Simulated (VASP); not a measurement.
# GaAs: VASP by hand and through ASE, part 2 of 3

Do runs on GaAs driven from ASE scripts give what the hand-typed input gives? All runs use r2SCAN. The start is a cell from a database of measured crystal structures.

VASP 6.6.1; r2SCAN; plane waves and PAW (Ga_d, As).

So far. Step 2 (Reference run): The pressure is 0.40 GPa and the largest force 0.000 eV/Å. Step 3 (Total energy, forces and stress (r2SCAN, through ASE)): The energy equals that of the run typed by hand within 0.01 meV an atom.

### 4. Self-consistent run (r2SCAN, through ASE)

System of this step: GaAs. The structure is cubic, space group F-43m (No. 216). Conventional cell: a = 5.654 Å, b = 5.654 Å, c = 5.654 Å, α = 90.00°, β = 90.00°, γ = 90.00°. Nearest to Ga lie 4 As at 2.45 Å. As has 4 Ga at 2.45 Å nearest. Farther neighbours are not listed.

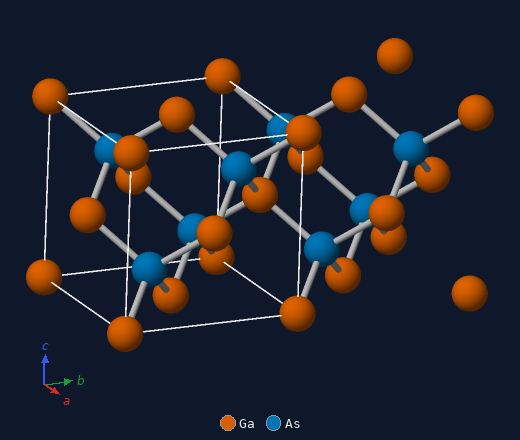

The cell of this step (gallium orange, arsenic blue). Bonds to atoms that aren't drawn are left out. 1×2×1 cells are drawn. Some periodic images of atoms are drawn too.

The single point through ASE, with the structure read from a CIF with its space group. The file expands to the conventional cell of 8 atoms, on a 4×4×4 mesh.

run.py

```python
import numpy as np
from ase.calculators.vasp import Vasp
from ase.io import read
from ase.dft.bandgap import bandgap

atoms = read('GaAs.cif')

calc = Vasp(
    xc='r2scan',
    pp='PBE',
    prec='Accurate',
    encut=400,
    ediff=1e-06,
    nelm=100,
    ismear=-1,
    sigma=0.05,
    lreal=False,
    algo='Normal',
    lasph=True,
    nbands=44,
    lorbit=11,
    lwave=False,
    lcharg=False,
    kpar=2,
    isif=2,
    pp_version='64',
    setups={'Ga': '_d', 'As': ''},
    kpts=(4, 4, 4),
    gamma=True,
    txt='vasp.out',
)
atoms.calc = calc

print("energy (eV):", round(atoms.get_potential_energy(), 6))
print("Fermi level (eV):", round(calc.get_fermi_level(), 4))
print("forces (eV/A):")
print(np.round(atoms.get_forces(), 4))
print("stress (GPa, Voigt, tension positive):", np.round(atoms.get_stress() * 160.21766, 3))
gap, p1, p2 = bandgap(calc, direct=False)
print("gap on the mesh (eV):", round(gap, 4))
```

GaAs.cif

```cif
data_GaAs
_cell_length_a 5.65370000
_cell_length_b 5.65370000
_cell_length_c 5.65370000
_cell_angle_alpha 90.00000000
_cell_angle_beta 90.00000000
_cell_angle_gamma 90.00000000
_space_group_name_H-M_alt 'F-43m'
_space_group_name_Hall 'F -4 2 3'
_space_group_IT_number 216
loop_
_space_group_symop_operation_xyz
'x,y,z'
'y,-x,-z'
'-x,-y,z'
'-y,x,-z'
'x,-y,-z'
'y,x,z'
'-x,y,-z'
'-y,-x,z'
'z,x,y'
'-z,y,-x'
'z,-x,-y'
'-z,-y,x'
'-z,x,-y'
'z,y,x'
'-z,-x,y'
'z,-y,-x'
'y,z,x'
'-x,-z,y'
'-y,z,-x'
'x,-z,-y'
'-y,-z,x'
'x,z,y'
'y,-z,-x'
'-x,z,-y'
'x,y+1/2,z+1/2'
'y,-x+1/2,-z+1/2'
'-x,-y+1/2,z+1/2'
'-y,x+1/2,-z+1/2'
'x,-y+1/2,-z+1/2'
'y,x+1/2,z+1/2'
'-x,y+1/2,-z+1/2'
'-y,-x+1/2,z+1/2'
'z,x+1/2,y+1/2'
'-z,y+1/2,-x+1/2'
'z,-x+1/2,-y+1/2'
'-z,-y+1/2,x+1/2'
'-z,x+1/2,-y+1/2'
'z,y+1/2,x+1/2'
'-z,-x+1/2,y+1/2'
'z,-y+1/2,-x+1/2'
'y,z+1/2,x+1/2'
'-x,-z+1/2,y+1/2'
'-y,z+1/2,-x+1/2'
'x,-z+1/2,-y+1/2'
'-y,-z+1/2,x+1/2'
'x,z+1/2,y+1/2'
'y,-z+1/2,-x+1/2'
'-x,z+1/2,-y+1/2'
'x+1/2,y,z+1/2'
'y+1/2,-x,-z+1/2'
'-x+1/2,-y,z+1/2'
'-y+1/2,x,-z+1/2'
'x+1/2,-y,-z+1/2'
'y+1/2,x,z+1/2'
'-x+1/2,y,-z+1/2'
'-y+1/2,-x,z+1/2'
'z+1/2,x,y+1/2'
'-z+1/2,y,-x+1/2'
'z+1/2,-x,-y+1/2'
'-z+1/2,-y,x+1/2'
'-z+1/2,x,-y+1/2'
'z+1/2,y,x+1/2'
'-z+1/2,-x,y+1/2'
'z+1/2,-y,-x+1/2'
'y+1/2,z,x+1/2'
'-x+1/2,-z,y+1/2'
'-y+1/2,z,-x+1/2'
'x+1/2,-z,-y+1/2'
'-y+1/2,-z,x+1/2'
'x+1/2,z,y+1/2'
'y+1/2,-z,-x+1/2'
'-x+1/2,z,-y+1/2'
'x+1/2,y+1/2,z'
'y+1/2,-x+1/2,-z'
'-x+1/2,-y+1/2,z'
'-y+1/2,x+1/2,-z'
'x+1/2,-y+1/2,-z'
'y+1/2,x+1/2,z'
'-x+1/2,y+1/2,-z'
'-y+1/2,-x+1/2,z'
'z+1/2,x+1/2,y'
'-z+1/2,y+1/2,-x'
'z+1/2,-x+1/2,-y'
'-z+1/2,-y+1/2,x'
'-z+1/2,x+1/2,-y'
'z+1/2,y+1/2,x'
'-z+1/2,-x+1/2,y'
'z+1/2,-y+1/2,-x'
'y+1/2,z+1/2,x'
'-x+1/2,-z+1/2,y'
'-y+1/2,z+1/2,-x'
'x+1/2,-z+1/2,-y'
'-y+1/2,-z+1/2,x'
'x+1/2,z+1/2,y'
'y+1/2,-z+1/2,-x'
'-x+1/2,z+1/2,-y'
loop_
_atom_site_label
_atom_site_type_symbol
_atom_site_symmetry_multiplicity
_atom_site_Wyckoff_symbol
_atom_site_fract_x
_atom_site_fract_y
_atom_site_fract_z
_atom_site_occupancy
Ga1 Ga 4 a 0.0000000000 0.0000000000 0.0000000000 1
As1 As 4 d 0.2500000000 0.2500000000 0.7500000000 1
```

PAW data sets: Ga_d and As (PBE family, release 64).

Launch:

```bash
> export ASE_VASP_COMMAND="mpirun -np 2 vasp_std"
> python run.py
```

The log of the run:

```text
energy (eV): -108.197407
Fermi level (eV): 4.2053
forces (eV/A):
[[-0. -0.  0.]
 [-0.  0. -0.]
 [-0.  0. -0.]
 [-0. -0. -0.]
 [ 0.  0.  0.]
 [ 0. -0.  0.]
 [ 0. -0.  0.]
 [ 0.  0.  0.]]
stress (GPa, Voigt, tension positive): [-0.369 -0.369 -0.369  0.    -0.    -0.   ]
gap on the mesh (eV): 0.9959
```

Run time: 77 s. Hardware: 2 MPI ranks of Intel Xeon Platinum 8488C (Sapphire Rapids), shared host; peak memory 0.52 GiB; 2.5 min of CPU time.

ASE turned this into the INCAR:

```
ENCUT = 400.000000
SIGMA = 0.050000
EDIFF = 1.00e-06
ALGO = Normal
METAGGA = R2SCAN
PREC = Accurate
ISIF = 2
ISMEAR = -1
KPAR = 2
LORBIT = 11
NBANDS = 44
NELM = 100
LASPH = .TRUE.
LCHARG = .FALSE.
LWAVE = .FALSE.
LREAL = .FALSE.
```

ASE turned this into the KPOINTS:

```
KPOINTS created by Atomic Simulation Environment
0
Gamma
4 4 4
0 0 0
```

VASP's own log, vasp.out:

```text
[banner, memory and clock lines left out]
running    2 mpi-ranks, on    1 nodes
 distrk:  each k-point on    1 cores,    2 groups
 distr:  one band on    1 cores,    1 groups

 POSCAR found type information on POSCAR GaAs
 POSCAR found :  2 types and       8 ions
 [... a notice as in an earlier step ...]

 LDA part: xc-table for (None), standard interpolation
 POSCAR, INCAR and KPOINTS ok, starting setup
 FFT: planning ... GRIDC
 FFT: planning ... GRID_SOFT
 FFT: planning ... GRID
 WAVECAR not read
 entering main loop
       N       E                     dE             d eps       ncg     rms          rms(c)
DAV:   1     0.497071392936E+03    0.49707E+03   -0.29511E+04   964   0.205E+03
DAV:   2    -0.241653735842E+02   -0.52124E+03   -0.50782E+03   948   0.534E+02
DAV:   3    -0.111245295189E+03   -0.87080E+02   -0.83622E+02  1044   0.160E+02
DAV:   4    -0.116370200123E+03   -0.51249E+01   -0.50957E+01  1088   0.394E+01
DAV:   5    -0.116513187370E+03   -0.14299E+00   -0.14284E+00  1016   0.643E+00    0.649E+00
DAV:   6    -0.108205448924E+03    0.83077E+01   -0.23501E+00  1232   0.187E+01    0.382E+00
DAV:   7    -0.108181771572E+03    0.23677E-01   -0.95124E-01   964   0.517E+00    0.153E+00
DAV:   8    -0.108196515990E+03   -0.14744E-01   -0.49547E-02  1168   0.142E+00    0.674E-01
DAV:   9    -0.108197532478E+03   -0.10165E-02   -0.11105E-02   960   0.673E-01    0.117E-01
DAV:  10    -0.108197440696E+03    0.91782E-04   -0.64664E-04  1184   0.114E-01    0.648E-02
DAV:  11    -0.108197441834E+03   -0.11387E-05   -0.63476E-05   992   0.506E-02    0.143E-02
DAV:  12    -0.108197408686E+03    0.33149E-04   -0.14125E-05   952   0.220E-02    0.727E-03
DAV:  13    -0.108197408341E+03    0.34480E-06   -0.13826E-06   592   0.123E-02
   1 F= -.10819741E+03 E0= -.10819741E+03  d E =-.283771E-05
```

Parts of OUTCAR (step 4):

```text
  LATTYP: Found a simple cubic cell.
 ALAT       =     5.6537000000

The static configuration has the point symmetry T_d .

 Found     10 irreducible k-points:

   k-points           NKPTS =     10   k-points in BZ     NKDIM =     10   number of bands    NBANDS=     44

   dimension x,y,z NGX =    40 NGY =   40 NGZ =   40
   dimension x,y,z NGXF=    80 NGYF=   80 NGZF=   80

   ENCUT  =  400.0 eV  29.40 Ry    5.42 a.u.   9.22  9.22  9.22*2*pi/ulx,y,z

   NELECT =      72.0000    total number of electrons

 E-fermi :   4.2053

 k-point     1 :       0.0000    0.0000    0.0000
  band No.  band energies     occupation
    ...
     32       0.9038      2.00000
     33       0.9038      2.00000
     34       3.6796      1.99995
     35       3.6796      1.99995
     36       3.6796      1.99995
     37       4.6755      0.00016
     38       5.4367      0.00000
     39       5.4367      0.00000
     40       5.4367      0.00000
     41       5.6283      0.00000
    ...

 k-point     2 :       0.2500    0.0000    0.0000
  band No.  band energies     occupation
    ...
     32       1.1717      2.00000
     33       1.1717      2.00000
     34       1.7650      2.00000
     35       3.0049      2.00000
     36       3.0049      2.00000
     37       5.4253      0.00000
     38       6.2982      0.00000
     39       6.3917      0.00000
     40       6.5549      0.00000
     41       6.5549      0.00000
    ...

  Total        0.4162341      0.4162341      0.4162341      0.0000000      0.0000000      0.0000000
  in kB        3.6902009      3.6902009      3.6902009      0.0000000      0.0000000      0.0000000
  external PRESSURE =       3.6902009 kB  Pullay stress =       0.0000000 kB

  energy-cutoff  :      400.00
  volume of cell :      180.72
      direct lattice vectors                 reciprocal lattice vectors
     5.653700000  0.000000000  0.000000000     0.176875321  0.000000000  0.000000000
     0.000000000  5.653700000  0.000000000     0.000000000  0.176875321  0.000000000
     0.000000000  0.000000000  5.653700000     0.000000000  0.000000000  0.176875321

 POSITION                                       TOTAL-FORCE (eV/Angst)
 -----------------------------------------------------------------------------------
      0.00000      0.00000      0.00000        -0.000000     -0.000000      0.000000
      0.00000      2.82685      2.82685        -0.000000      0.000000     -0.000000
      2.82685      0.00000      2.82685        -0.000000      0.000000     -0.000000
      2.82685      2.82685      0.00000        -0.000000     -0.000000     -0.000000
      1.41342      1.41342      4.24027         0.000000      0.000000      0.000000
      1.41342      4.24027      1.41342         0.000000     -0.000000      0.000000
      4.24027      4.24027      4.24027         0.000000     -0.000000      0.000000
      4.24027      1.41342      1.41342         0.000000      0.000000      0.000000
 -----------------------------------------------------------------------------------
    total drift:                               -0.000000     -0.000000     -0.000000

  FREE ENERGIE OF THE ION-ELECTRON SYSTEM (eV)
  ---------------------------------------------------
  free  energy   TOTEN  =      -108.1974083410 eV

  energy  without entropy=     -108.1974055032  energy(sigma->0) =     -108.19740692

 total charge
# of ion       s       p       d       tot
------------------------------------------
    1        0.847   0.796   9.999  11.642
    2        0.847   0.796   9.999  11.642
    3        0.847   0.796   9.999  11.642
    4        0.847   0.796   9.999  11.642
    5        1.203   1.641   0.032   2.876
    6        1.203   1.641   0.032   2.876
    7        1.203   1.641   0.032   2.876
    8        1.203   1.641   0.032   2.876
--------------------------------------------------
tot          8.200   9.748  40.125  58.073

[... 1 part as in an earlier step ...]

[... 7 further parts left out ...]
```

This step gave:

| Item | Value |
| --- | --- |
| SCF cycles | 13 |
| electrons | 72 |
| bands | 44 |
| irreducible k-points | 10 |
| free energy (TOTEN) | -108.1974 eV |
| Fermi energy | 4.205 eV |
| pressure | 0.3690 GPa |

The energy lies -1.90 meV an atom from the run typed by hand, since this cell and mesh sample the zone at other points.

### 5. Full relaxation (r2SCAN, through ASE)

System of this step: GaAs. Symmetry: F-43m, No. 216, cubic system. Conventional cell: a = 5.654 Å, b = 5.654 Å, c = 5.654 Å, α = 90.00°, β = 90.00°, γ = 90.00°. Nearest to Ga lie 4 As at 2.45 Å. Nearest to As lie 4 Ga at 2.45 Å. Farther neighbours are not listed.

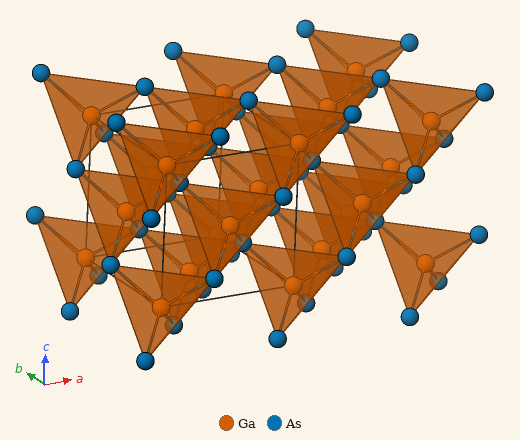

The cell of this step (gallium orange, arsenic blue). 2×1×1 conventional cells are drawn. Some periodic images of atoms are drawn too.

Properties are meant for the cell that this level of theory prefers, so cell and atoms are relaxed first (ISIF = 3) until forces and stress are small; EDIFFG sets the threshold.

run.py

```python
import numpy as np
from ase.calculators.vasp import Vasp
from ase import Atoms

atoms = Atoms(['Ga', 'As'],
              cell=[[0.0, 2.82685, 2.82685], [2.82685, 0.0, 2.82685], [2.82685, 2.82685, 0.0]],
              scaled_positions=[[0.0, 0.0, 0.0], [0.25, 0.25, 0.25]],
              pbc=True)

calc = Vasp(
    xc='r2scan',
    pp='PBE',
    prec='Accurate',
    encut=400,
    ediff=1e-06,
    nelm=100,
    ismear=-1,
    sigma=0.05,
    lreal=False,
    algo='Normal',
    lasph=True,
    nbands=15,
    lorbit=11,
    lwave=False,
    lcharg=False,
    kpar=2,
    ibrion=2,
    nsw=60,
    isif=3,
    ediffg=-0.01,
    pp_version='64',
    setups={'Ga': '_d', 'As': ''},
    kpts=(7, 7, 7),
    gamma=True,
    txt='vasp.out',
)
atoms.calc = calc

print("energy (eV):", round(atoms.get_potential_energy(), 6))
print("Fermi level (eV):", round(calc.get_fermi_level(), 4))
print("forces (eV/A):")
print(np.round(atoms.get_forces(), 4))
print("stress (GPa, Voigt, tension positive):", np.round(atoms.get_stress() * 160.21766, 3))
print("cell (A, degrees):", np.round(atoms.cell.cellpar(), 4))
print("volume (A^3):", round(atoms.get_volume(), 4))
print("positions:")
print(np.round(atoms.get_scaled_positions(), 5))
```

The log of the run:

```text
energy (eV): -27.045803
Fermi level (eV): 4.1445
forces (eV/A):
[[-0. -0. -0.]
 [ 0.  0.  0.]]
stress (GPa, Voigt, tension positive): [-0.042 -0.042 -0.042 -0.    -0.     0.   ]
cell (A, degrees): [ 4.0039  4.0039  4.0039 60.     60.     60.    ]
volume (A^3): 45.389
positions:
[[0.   0.   0.  ]
 [0.25 0.25 0.25]]
```

Wall time 49 s (2 MPI ranks); peak memory 0.31 GiB; 94 s of CPU time.

ASE turned this into the INCAR:

```
ENCUT = 400.000000
SIGMA = 0.050000
EDIFF = 1.00e-06
EDIFFG = -1.00e-02
ALGO = Normal
METAGGA = R2SCAN
PREC = Accurate
IBRION = 2
ISIF = 3
ISMEAR = -1
KPAR = 2
LORBIT = 11
NBANDS = 15
NELM = 100
NSW = 60
LASPH = .TRUE.
LCHARG = .FALSE.
LWAVE = .FALSE.
LREAL = .FALSE.
```

ASE turned this into the KPOINTS:

```
KPOINTS created by Atomic Simulation Environment
0
Gamma
7 7 7
0 0 0
```

VASP's own log, vasp.out:

```text
[... set-up lines as in an earlier step ...]
 entering main loop
       N       E                     dE             d eps       ncg     rms          rms(c)
[... 12 cycles as in an earlier step ...]
   1 F= -.27045553E+02 E0= -.27045553E+02  d E =-.270456E+02
 curvature:   0.00 expect dE= 0.000E+00 dE for cont linesearch  0.000E+00
 trial: gam= 0.00000 g(F)=  0.478E-43 g(S)=  0.919E-03 ort = 0.000E+00 (trialstep = 0.100E+01)
 search vector abs. value=  0.919E-03
 bond charge predicted
       N       E                     dE             d eps       ncg     rms          rms(c)
DAV:   1    -0.270553561773E+02   -0.98024E-02   -0.11932E-01   740   0.663E+00    0.572E-01
DAV:   2    -0.270478991456E+02    0.74570E-02   -0.11209E-02   747   0.231E+00    0.271E-01
DAV:   3    -0.270458652979E+02    0.20338E-02   -0.22169E-03   747   0.996E-01    0.545E-02
DAV:   4    -0.270456783105E+02    0.18699E-03   -0.30430E-04   744   0.275E-01    0.120E-02
DAV:   5    -0.270456824249E+02   -0.41144E-05   -0.13392E-05   783   0.478E-02    0.101E-02
DAV:   6    -0.270456866069E+02   -0.41821E-05   -0.52907E-06   743   0.297E-02    0.219E-03
DAV:   7    -0.270456853086E+02    0.12984E-05   -0.82553E-07   349   0.132E-02    0.261E-03
DAV:   8    -0.270456868285E+02   -0.15200E-05   -0.15191E-07   321   0.403E-03    0.244E-04
DAV:   9    -0.270456866400E+02    0.18852E-06   -0.21202E-08   342   0.154E-03
   2 F= -.27045687E+02 E0= -.27045686E+02  d E =-.133330E-03
 trial-energy change:   -0.000133  1 .order   -0.000209   -0.000919    0.000500
 step:   0.5687(harm=  0.6477)  dis= 0.00000  next Energy=   -27.045801 (dE=-0.247E-03)
 bond charge predicted
       N       E                     dE             d eps       ncg     rms          rms(c)
DAV:   1    -0.270475678377E+02   -0.18810E-02   -0.21978E-02   733   0.280E+00    0.248E-01
DAV:   2    -0.270462037833E+02    0.13641E-02   -0.21294E-03   747   0.105E+00    0.116E-01
DAV:   3    -0.270458467061E+02    0.35708E-03   -0.38968E-04   747   0.421E-01    0.243E-02
DAV:   4    -0.270458079744E+02    0.38732E-04   -0.54720E-05   745   0.112E-01    0.492E-03
DAV:   5    -0.270458059636E+02    0.20108E-05   -0.20048E-06   593   0.172E-02    0.410E-03
DAV:   6    -0.270458026094E+02    0.33542E-05   -0.90038E-07   349   0.128E-02    0.865E-04
DAV:   7    -0.270458030162E+02   -0.40678E-06   -0.13266E-07   328   0.413E-03
   3 F= -.27045803E+02 E0= -.27045803E+02  d E =-.249706E-03
 curvature:  -0.31 expect dE=-0.309E-05 dE for cont linesearch -0.309E-05
 trial: gam=-0.09361 g(F)=  0.535E-43 g(S)=  0.100E-04 ort = 0.960E-04 (trialstep = 0.914E+00)
 search vector abs. value=  0.110E-06
 reached required accuracy - stopping structural energy minimisation
```

From OUTCAR (step 5):

```text
   NELECT =      18.0000    total number of electrons

 E-fermi :   4.1445

 k-point     1 :       0.0000    0.0000    0.0000
  band No.  band energies     occupation
    ...
      5     -11.5040      2.00000
      6      -9.5386      2.00000
      7       3.6374      1.99992
      8       3.6374      1.99992
      9       3.6374      1.99992
     10       4.5960      0.00024
     11       7.6756      0.00000
     12       7.6758      0.00000
     13       7.6758      0.00000
     14      11.8675      0.00000
    ...

  Total        0.0117778      0.0117778      0.0117778     -0.0000000      0.0000000      0.0000000
  in kB        0.4157429      0.4157429      0.4157429     -0.0000000      0.0000000      0.0000000
  external PRESSURE =       0.4157429 kB  Pullay stress =       0.0000000 kB

 POSITION                                       TOTAL-FORCE (eV/Angst)
 -----------------------------------------------------------------------------------
      0.00000      0.00000      0.00000        -0.000000     -0.000000     -0.000000
      1.41561      1.41561      1.41561         0.000000      0.000000      0.000000
 -----------------------------------------------------------------------------------
    total drift:                               -0.000013     -0.000013     -0.000013

  FREE ENERGIE OF THE ION-ELECTRON SYSTEM (eV)
  ---------------------------------------------------
  free  energy   TOTEN  =       -27.0458030162 eV

  energy  without entropy=      -27.0458022726  energy(sigma->0) =      -27.04580264

 reached required accuracy - stopping structural energy minimisation

[... 7 parts as in an earlier step ...]

[... 10 further parts left out ...]
```

CONTCAR:

```
Ga As
   1.00000000000000
    -0.0000000000000000    2.8312189824465253    2.8312189824465253
     2.8312189824465253   -0.0000000000000000    2.8312189824465253
     2.8312189824465253    2.8312189824465253    0.0000000000000000
  Ga              As
     1     1
Direct
     0.0000000000000000    0.0000000000000000    0.0000000000000000
     0.2500000000000000    0.2500000000000000    0.2500000000000000
```

The run keeps the 24 symmetry operations of its start, so it cannot find a distortion of lower symmetry.

The steps of the relaxation:

| step | energy less that of the first step (eV) | largest force (eV/Å) | pressure (GPa) | volume (Å³) |
| --- | --- | --- | --- | --- |
| 1 | 0.0000 | 0.0000 | 0.40 | 45.18 |
| 2 | -0.0001 | 0.0000 | -0.22 | 45.55 |
| 3 | -0.0002 | 0.0000 | 0.04 | 45.39 |

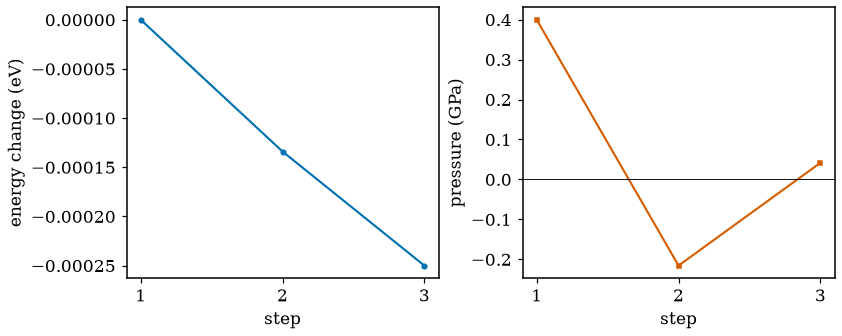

Energy and pressure along the relaxation.

```
conventional cell, symmetrised  before  after  change
                         a (Å)   5.654  5.662  +0.2 %
                         b (Å)   5.654  5.662  +0.2 %
                         c (Å)   5.654  5.662  +0.2 %
              volume (Å³/atom)   22.59  22.69  +0.5 %
```

The relaxed structure:

```cif
data_structure
_symmetry_space_group_name_H-M 'P 1'
_symmetry_Int_Tables_number 1
_cell_length_a 4.0039
_cell_length_b 4.0039
_cell_length_c 4.0039
_cell_angle_alpha 60.000
_cell_angle_beta 60.000
_cell_angle_gamma 60.000
_cell_volume 45.39
loop_
_atom_site_label
_atom_site_type_symbol
_atom_site_fract_x
_atom_site_fract_y
_atom_site_fract_z
_atom_site_occupancy
Ga1 Ga 0.00000 0.00000 0.00000 1
As2 As 0.25000 0.25000 0.25000 1
```

Numbers from this step:

```
electrons                       : 18
bands                           : 15
irreducible k-points            : 20
free energy (TOTEN)             : -27.05 eV
Fermi energy                    : 4.144 eV
pressure                        : 0.04157 GPa
SCF cycles over all ionic steps : 28
gap on the k-mesh               : 0.9586 eV
least direct gap on the k-mesh  : 0.9586 eV
```

It ends with forces that vanish by symmetry and a pressure of 0.04 GPa.

(Part 2 of 3 ends here.)

[Lines on the potential files, build, host, timing and source positions are cut from VASP's logs without a mark.]

[Logs are printed without paths, hosts, clocks, repeated set-up lines and the standing remarks that a program may print on its own settings, such as how far it seeks lower states.]

[Hosts, paths, dates, database ids (printed as entryN), source tags and the programs' standing remarks are cut or masked in the printed files.]

[A measured line is paired with the nearest computed mode of its activity, which favours agreement.]

[In band tables of VASP the shares of atoms and orbitals are scaled to a sum of 1 inside the atoms' spheres.]
